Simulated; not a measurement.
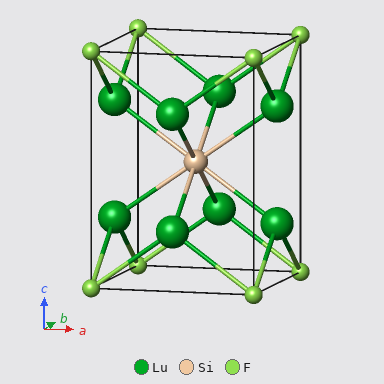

Ball-and-stick representation of a periodic structure, projected slightly off an axis. Lines trace the edges of the conventional unit cell. Cell: a = 4.67 Å, b = 4.67 Å, c = 6.62 Å, α = 90.00°, β = 90.00°, γ = 90.00°.

The initial geometry was a structure type filled with these elements by a generator (whether the compound takes this form wasn't checked). Earlier steps of the study may have refined or changed the cell and positions. The program was used for an electronic-structure calculation on it.

Q: Summary of the structure:

A: The solid is Lu₄SiF. The symmetry is that of P4/mmm (No. 123), on a primitive tetragonal lattice. Cell content 4 Lu, 1 Si, 1 F; Z = 1. Each Lu is bonded to two Si and two F in a tetrahedral arrangement (about 2.9 Å to Si, 2.9 Å to F). The coordination shell of Si holds eight Lu in a cubic arrangement at about 2.9 Å. F is coordinated by eight Lu in a cubic arrangement at about 2.9 Å. The bonds build a three-dimensional framework.

All computed values are from the program, DFT PBE, scalar-relativistic, plane waves, PAW. Settings: plane-wave cutoff 420 eV, k-grid 8×8×6, Gaussian smearing of 0.1 eV, no spin polarisation.

Q: Metal or not?

A: A metal: bands cross the Fermi level.

Q: What charge does Bader's analysis assign to each element?

A: Lu +0.83 e; Si -2.28 e; F -1.05 e.

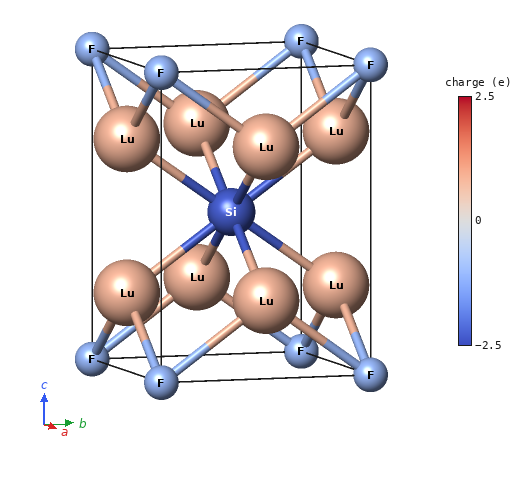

The atoms coloured by those charges. The run's cell of 6 atoms is drawn.

Q: Is the structure relaxed at this level of theory?

A: Yes. All forces vanish to within 0.01 eV/Å. The pressure is 0.0 GPa, close to zero.

Time and hardware: the PBE single point behind this (6 atoms in its input) took 1.8 min of wall time on one thread of Intel Xeon 6975P-C (Granite Rapids), with a peak memory of 1 GiB. Command: `dft run input.yaml --threads 1 --pin off --max-ram 2560MiB --backend cpu --events-out ev --progress --plain --runs-dir out`. The host was shared, so the time is rough. The program was a development build.
